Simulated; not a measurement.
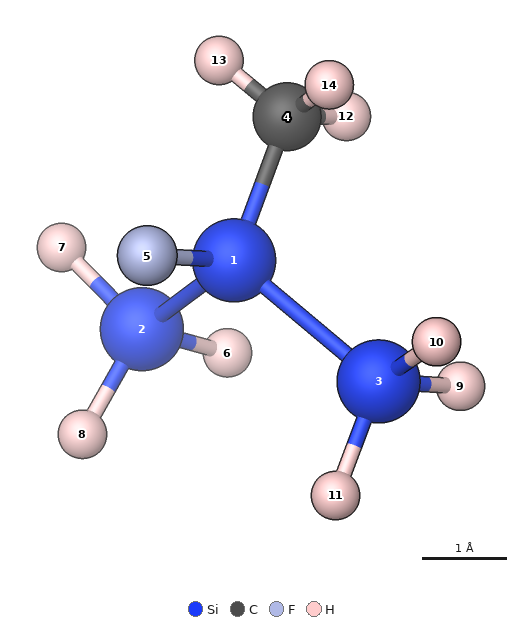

*The input geometry (ball-and-stick view, seen at a tilt; atoms are numbered from 1 in the order of the input).*

Bond lengths as drawn: C–H 1.09 Å, C–Si 1.87 Å, F–Si 1.62 Å, H–Si 1.49 Å and Si–Si 2.35 Å.

CH₉FSi₃: geometry relaxation (part 1 of 2)

- system: CH₉FSi₃
- method: RKS PBE0-D4/def2-TZVP

Figures and captions count atoms from 1; the log counts them from 0 in places.

**Log**
```
Functional definition: PBE0
  name "PBE0"
  cite "Adamo & Barone, J. Chem. Phys. 110, 6158 (1999) doi:10.1063/1.478522"
  cite "Perdew, Burke & Ernzerhof, Phys. Rev. Lett. 77, 3865 (1996) doi:10.1103/PhysRevLett.77.3865"
  parent pbe
  parameter a = 0.25
  parameter kappa = 0.804
  parameter beta = 0.06672455060314922
  exchange = (1 - a)*pbe_x(kappa = kappa, mu = beta*pi^2/3) + a*exact_x
  correlation = pbe_c(beta = beta)
1536 factors; their error is unknown
mean field evaluation 1: about -27517.4664 eV, gradient 5.5e1 eV
mean field evaluation 2: about -27514.5349 eV, gradient 6.6e1 eV
mean field evaluation 4: about -27523.4971 eV, gradient 3.7e0 eV
mean field evaluation 8: about -27523.5218 eV, gradient 1.8e-2 eV
mean field evaluation 16: about -27523.6272 eV, gradient 3.9e-5 eV
mean field -27523.62724927 eV, -1011.4746452261 hartree, gradient 3.9e-5 eV, S^2 0.000000; 0 other end points of the search recorded, 0 dependent functions left out
the calculation of the forces begins
reference -27523.62729000 eV, -1011.4746467227 hartree; 33, 33 occupied and 194, 194 virtual orbitals, 1536 factors
relax step   1: F+E_penalty+E_count = -27523.92355627 eV  Δ(F+E_penalty+E_count) = +0.000e0 eV  max|allowed force component| = 9.784e-2 eV/Å  Δτ_max = 0.0000 Å  (27 SCF iters, accepted)
these checks for a lower state are left out or cut short: starts, cluster_reference, orbital_swaps, neighbouring_geometries, increment
1536 factors; their error is unknown
mean field -27523.62717705 eV, -1011.4746425720 hartree, gradient 2.5e-5 eV, S^2 0.000000; 0 other end points of the search recorded, 0 dependent functions left out
[... from here on the field's lines of each further geometry are left out, up to the last ...]
relax step   2: F+E_penalty+E_count = -27523.92353287 eV  Δ(F+E_penalty+E_count) = +2.339e-5 eV  max|allowed force component| = 9.772e-2 eV/Å  Δτ_max = 0.0370 Å  (29 SCF iters, rejected (line search))
relax step   3: F+E_penalty+E_count = -27523.92446158 eV  Δ(F+E_penalty+E_count) = -9.053e-4 eV  max|allowed force component| = 4.318e-2 eV/Å  Δτ_max = 0.0185 Å  (30 SCF iters, accepted)
relax step   4: F+E_penalty+E_count = -27523.92516479 eV  Δ(F+E_penalty+E_count) = -7.032e-4 eV  max|allowed force component| = 3.544e-2 eV/Å  Δτ_max = 0.0402 Å  (30 SCF iters, accepted)
relax step   5: F+E_penalty+E_count = -27523.92542357 eV  Δ(F+E_penalty+E_count) = -2.588e-4 eV  max|allowed force component| = 4.656e-2 eV/Å  Δτ_max = 0.0260 Å  (30 SCF iters, accepted)
relax step   6: F+E_penalty+E_count = -27523.92581968 eV  Δ(F+E_penalty+E_count) = -3.961e-4 eV  max|allowed force component| = 4.672e-2 eV/Å  Δτ_max = 0.0839 Å  (29 SCF iters, accepted)
relax step   7: F+E_penalty+E_count = -27523.92597624 eV  Δ(F+E_penalty+E_count) = -1.566e-4 eV  max|allowed force component| = 3.222e-2 eV/Å  Δτ_max = 0.0085 Å  (24 SCF iters, accepted)
relax step   8: F+E_penalty+E_count = -27523.92612807 eV  Δ(F+E_penalty+E_count) = -1.518e-4 eV  max|allowed force component| = 1.026e-2 eV/Å  Δτ_max = 0.0068 Å  (24 SCF iters, accepted)
relax step   9: F+E_penalty+E_count = -27523.92612822 eV  Δ(F+E_penalty+E_count) = -1.503e-7 eV  max|allowed force component| = 1.024e-2 eV/Å  Δτ_max = 0.0001 Å  (18 SCF iters, accepted)
relax step  10: F+E_penalty+E_count = -27523.92618741 eV  Δ(F+E_penalty+E_count) = -5.919e-5 eV  max|allowed force component| = 8.026e-3 eV/Å  Δτ_max = 0.0206 Å  (30 SCF iters, accepted)
relax step  11: F+E_penalty+E_count = -27523.92621865 eV  Δ(F+E_penalty+E_count) = -3.125e-5 eV  max|allowed force component| = 1.008e-2 eV/Å  Δτ_max = 0.0178 Å  (30 SCF iters, accepted)
relax step  12: F+E_penalty+E_count = -27523.92622625 eV  Δ(F+E_penalty+E_count) = -7.600e-6 eV  max|allowed force component| = 8.127e-3 eV/Å  Δτ_max = 0.0052 Å  (23 SCF iters, accepted)
relax step  13: F+E_penalty+E_count = -27523.92623212 eV  Δ(F+E_penalty+E_count) = -5.869e-6 eV  max|allowed force component| = 2.492e-3 eV/Å  Δτ_max = 0.0051 Å  (23 SCF iters, accepted)
the calculation of the forces begins
reference -27523.63014392 eV, -1011.4747516024 hartree; 33, 33 occupied and 194, 194 virtual orbitals, 1536 factors
relax step  14: F+E_penalty+E_count = -27523.92623568 eV  Δ(F+E_penalty+E_count) = -3.556e-6 eV  max|allowed force component| = 3.607e-3 eV/Å  Δτ_max = 0.0051 Å  (23 SCF iters, accepted)
```

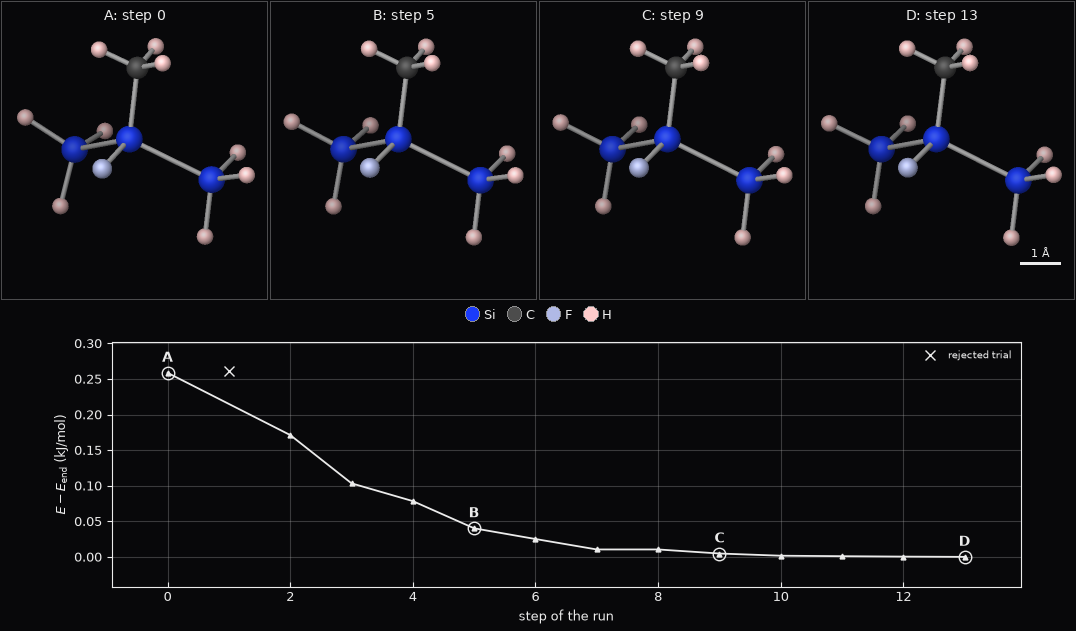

*Frames of the relaxation (ball-and-stick view, seen at a tilt) above the curves, on which the letters mark them (the first geometry is step 0 here and step 1 in the log).*

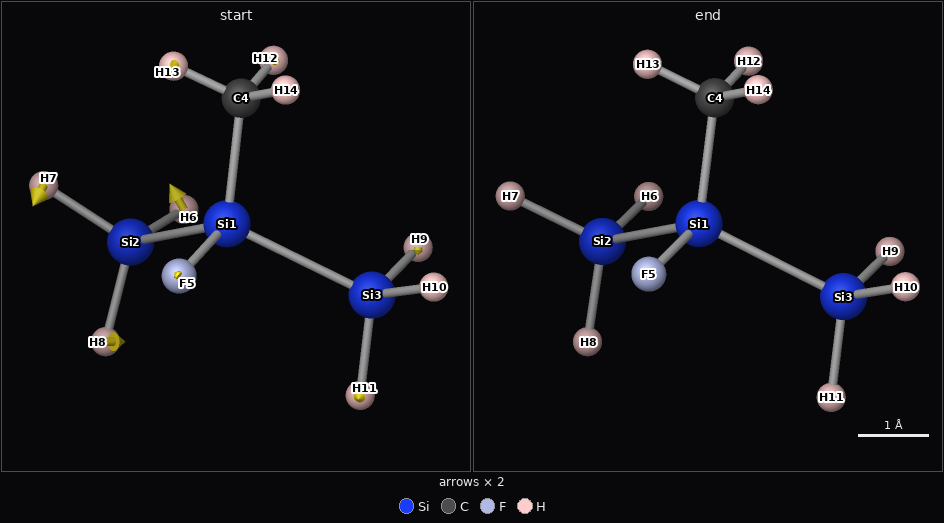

*Before (left) and after (right) the relaxation, at one scale (ball-and-stick view, seen at a tilt). The yellow arrows give the displacements, magnified 2 times.*

The largest move after the best rigid fit is that of H6, 0.21 Å. Largest moves by element: H 0.21 Å, F 0.04 Å, Si 0.03 Å, C 0.03 Å. The energy falls by 0.26 kJ/mol in 13 geometry steps. Largest force component: 0.098 eV/Å at the start, 0.0036 eV/Å at the end. The line search rejected the trial step at point 1 (counted from 0) and went back. (Atoms are counted from 1 in the order of the input.)

```
1536 factors; their error is unknown
mean field -27523.63010295 eV, -1011.4747500967 hartree, gradient 1.0e-5 eV, S^2 0.000000; 1 other end points of the search recorded, 0 dependent functions left out
the calculation of the forces begins
reference -27523.63014392 eV, -1011.4747516024 hartree; 33, 33 occupied and 194, 194 virtual orbitals, 1536 factors
Total energy: -27523.92627665 eV, -1011.4856342795 hartree
Atom 0 at    -0.601926    -0.455765     0.327680 Å, force    -0.003607     0.001712    -0.002564 eV/Å
Atom 1 at    -0.796700     1.828255    -0.183751 Å, force     0.001087    -0.001911    -0.001003 eV/Å
Atom 2 at    -2.038321    -1.024002     2.096858 Å, force     0.000020    -0.000880     0.001017 eV/Å
Atom 3 at    -0.939925    -1.510634    -1.174729 Å, force     0.002632     0.001153     0.001112 eV/Å
Atom 4 at     0.917816    -0.735173     0.804074 Å, force     0.001973    -0.001745     0.001413 eV/Å
Atom 5 at    -2.199390     2.103595    -0.602857 Å, force    -0.003186     0.000562    -0.000790 eV/Å
Atom 6 at     0.112360     2.210918    -1.299095 Å, force     0.000746    -0.000114    -0.001422 eV/Å
Atom 7 at    -0.485272     2.669726     1.002227 Å, force     0.000592     0.001010     0.002656 eV/Å
Atom 8 at    -3.441502    -0.752596     1.676052 Å, force     0.000960     0.000386    -0.000429 eV/Å
Atom 9 at    -1.921187    -2.467071     2.444595 Å, force    -0.000174     0.000201    -0.000101 eV/Å
Atom 10 at    -1.743390    -0.210827     3.306744 Å, force     0.000190    -0.000139     0.000153 eV/Å
Atom 11 at    -1.962487    -1.347865    -1.526404 Å, force    -0.000870     0.000052    -0.000077 eV/Å
Atom 12 at    -0.255710    -1.260412    -1.988995 Å, force     0.000062     0.000082    -0.000377 eV/Å
Atom 13 at    -0.824948    -2.571613    -0.940456 Å, force    -0.000427    -0.000370     0.000413 eV/Å
Dipole moment:    -0.218637    -0.077533    -0.215480 e Å
```

**Trajectory as extended XYZ (Å, eV, eV/Å), 14 frames, from step=1 to step=14**
```
14
Properties=species:S:1:pos:R:3:forces:R:3 step=1 energy=-27523.92356
Si   -0.5983   -0.4580    0.3308    0.0978  -0.0306   0.0605
Si   -0.7940    1.8283   -0.1756   -0.0302  -0.0219   0.0163
Si   -2.0643   -1.0176    2.0785   -0.0023   0.0040  -0.0099
C    -0.9083   -1.5131   -1.1762   -0.0116   0.0034  -0.0042
F     0.9099   -0.7550    0.8432   -0.0770   0.0415  -0.0478
H    -2.2388    2.1220   -0.3939    0.0082   0.0084  -0.0055
H    -0.0509    2.1950   -1.4115    0.0205  -0.0022  -0.0042
H    -0.3082    2.6657    0.9531    0.0019   0.0033  -0.0001
H    -3.4617   -0.7698    1.6261   -0.0046  -0.0010   0.0041
H    -1.9346   -2.4536    2.4496   -0.0006  -0.0001   0.0005
H    -1.8018   -0.1827    3.2810   -0.0020  -0.0001   0.0022
H    -1.9206   -1.3425   -1.5532    0.0028  -0.0020  -0.0060
H    -0.2014   -1.2674   -1.9722   -0.0039  -0.0046  -0.0055
H    -0.8075   -2.5746   -0.9379    0.0009   0.0020  -0.0003
14
Properties=species:S:1:pos:R:3:forces:R:3 step=2 energy=-27523.92353 accepted=F
Si   -0.5969   -0.4616    0.3340    0.0896   0.0517  -0.0211
Si   -0.7938    1.8236   -0.1715   -0.0342  -0.0055   0.0018
Si   -2.0691   -1.0174    2.0780    0.0314  -0.0255   0.0241
C    -0.9099   -1.5147   -1.1743   -0.0070  -0.0098   0.0025
F     0.9245   -0.7294    0.8209   -0.0977  -0.0171   0.0043
H    -2.2355    2.1257   -0.3974    0.0049   0.0130  -0.0087
H    -0.0396    2.1849   -1.4032    0.0096  -0.0033  -0.0009
H    -0.3078    2.6615    0.9568   -0.0012   0.0001   0.0043
H    -3.4672   -0.7699    1.6270    0.0121   0.0046  -0.0169
H    -1.9410   -2.4535    2.4496   -0.0058  -0.0024   0.0073
H    -1.8088   -0.1829    3.2813    0.0005  -0.0003   0.0005
H    -1.9267   -1.3533   -1.5433    0.0021  -0.0019   0.0028
H    -0.2122   -1.2608   -1.9761   -0.0015  -0.0013   0.0046
H    -0.7966   -2.5758   -0.9397   -0.0028  -0.0024  -0.0048
14
Properties=species:S:1:pos:R:3:forces:R:3 step=3 energy=-27523.92446
Si   -0.5977   -0.4573    0.3312    0.0432  -0.0167   0.0297
Si   -0.7954    1.8282   -0.1748   -0.0149  -0.0076   0.0033
Si   -2.0623   -1.0197    2.0794    0.0037   0.0007  -0.0019
C    -0.9120   -1.5137   -1.1746   -0.0058   0.0046  -0.0012
F     0.9139   -0.7445    0.8333   -0.0373   0.0198  -0.0218
H    -2.2362    2.1278   -0.4094    0.0059   0.0040  -0.0052
H    -0.0353    2.1918   -1.4021    0.0107  -0.0018   0.0016
H    -0.3181    2.6652    0.9579   -0.0008   0.0012   0.0008
H    -3.4594   -0.7726    1.6255   -0.0024  -0.0006   0.0014
H    -1.9327   -2.4558    2.4505   -0.0007   0.0005   0.0001
H    -1.8027   -0.1852    3.2829   -0.0010  -0.0005   0.0010
H    -1.9255   -1.3446   -1.5491    0.0009  -0.0009  -0.0023
H    -0.2079   -1.2683   -1.9731   -0.0017  -0.0026  -0.0055
H    -0.8093   -2.5749   -0.9359    0.0003  -0.0001  -0.0001
14
Properties=species:S:1:pos:R:3:forces:R:3 step=4 energy=-27523.92517
Si   -0.5974   -0.4560    0.3318   -0.0354   0.0017  -0.0158
Si   -0.7971    1.8284   -0.1752    0.0070   0.0149  -0.0160
Si   -2.0568   -1.0234    2.0826    0.0077  -0.0011   0.0070
C    -0.9200   -1.5135   -1.1723    0.0034   0.0044   0.0028
F     0.9190   -0.7304    0.8182    0.0227  -0.0085   0.0127
H    -2.2300    2.1342   -0.4479    0.0112  -0.0034  -0.0019
H    -0.0006    2.1895   -1.3819   -0.0091  -0.0042   0.0180
H    -0.3447    2.6646    0.9689   -0.0068  -0.0022  -0.0035
H    -3.4540   -0.7777    1.6274    0.0000  -0.0004  -0.0006
H    -1.9269   -2.4598    2.4530    0.0002   0.0010  -0.0011
H    -1.8010   -0.1900    3.2877    0.0008  -0.0010  -0.0013
H    -1.9355   -1.3462   -1.5417   -0.0013   0.0009   0.0029
H    -0.2209   -1.2688   -1.9754    0.0001   0.0002  -0.0031
H    -0.8146   -2.5744   -0.9334   -0.0004  -0.0025  -0.0003
```

Time and hardware: the PBE0-D4/def2-TZVP relaxation behind this (14 atoms in its input) took 43 s of wall time on one NVIDIA H100 GPU, with 4 threads of AMD EPYC 7R13. The command was `dft run in.yaml --threads 4 --pin off --events-out ev --progress --plain --max-ram 66560MiB --backend cuda --devices 0, --max-vram 37GiB`. The host and GPU were shared, and the program was a development build.
